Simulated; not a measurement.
Consider Ir.

```yaml
crystal:
  lattice:
    - [2.71906, 0.00000, -4.40793]
    - [2.71906, 0.00000, 4.40793]
    - [-2.71906, -4.70954, 0.00000]
  atoms:
    - { symbol: Ir, position: [0.79167, 0.54167, 0.33333] }
    - { symbol: Ir, position: [0.29167, 0.04167, 0.33333] }
    - { symbol: Ir, position: [0.79167, 0.54167, 0.83333] }
    - { symbol: Ir, position: [0.29167, 0.04167, 0.83333] }
    - { symbol: Ir, position: [0.70833, 0.95833, 0.16667] }
    - { symbol: Ir, position: [0.20833, 0.45833, 0.16667] }
    - { symbol: Ir, position: [0.70833, 0.95833, 0.66667] }
    - { symbol: Ir, position: [0.20833, 0.45833, 0.66667] }
```

Space group P6₃/mmc; a structure from a database of computed crystals, not necessarily the ambient phase; computed without spin polarisation.

Level of theory: DFT PBEsol, scalar-relativistic, plane waves, PAW.

Predict the valence pseudo-density and electron localisation function between the atoms.

Ir–Ir (2.72 Å): ρ is about 0.45 e/Å³ halfway; the ELF is about 0.35 at the midpoint (no shared electron pair shows on this line).

Metal or insulator at this level of theory?

It is metallic or semimetallic at this level of theory: no gap opens.

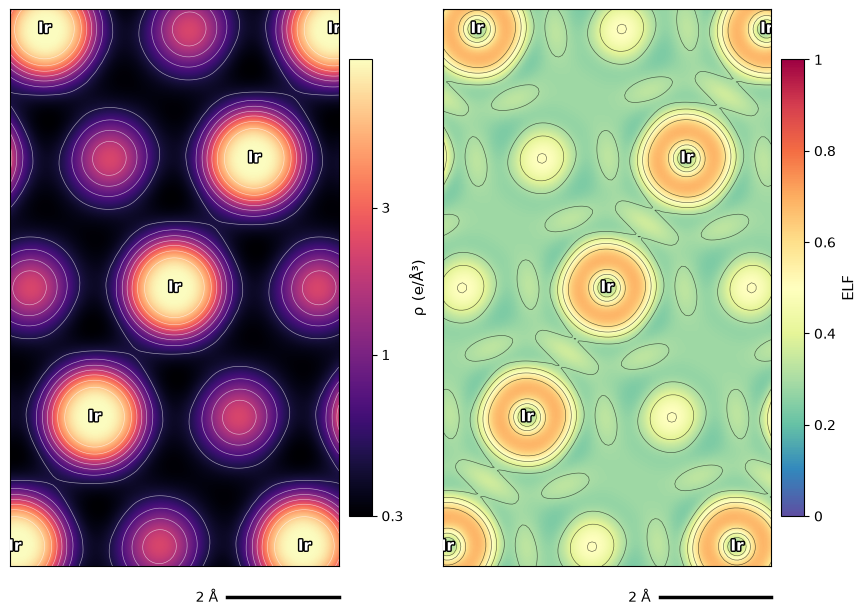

Computed valence pseudo-density and electron localisation function on the (001) plane of the calculation cell, in this order. Atoms just off the plane (Ir, 0.8 Å away) can leave unmarked features too.

Core electrons are frozen (PAW), and the valence fields are smoothed inside the atomic spheres.

The PBEsol single point behind this (8 atoms in its input) needed 3.2 min on one thread of Intel Xeon Platinum 8488C (Sapphire Rapids), with a peak memory of 2.3 GiB. Launch command: `dft run input.yaml --threads 1 --pin off --max-ram 2560MiB --backend cpu --events-out ev --progress --plain --runs-dir out`. The host was shared, so the time is rough. The program was a development build.
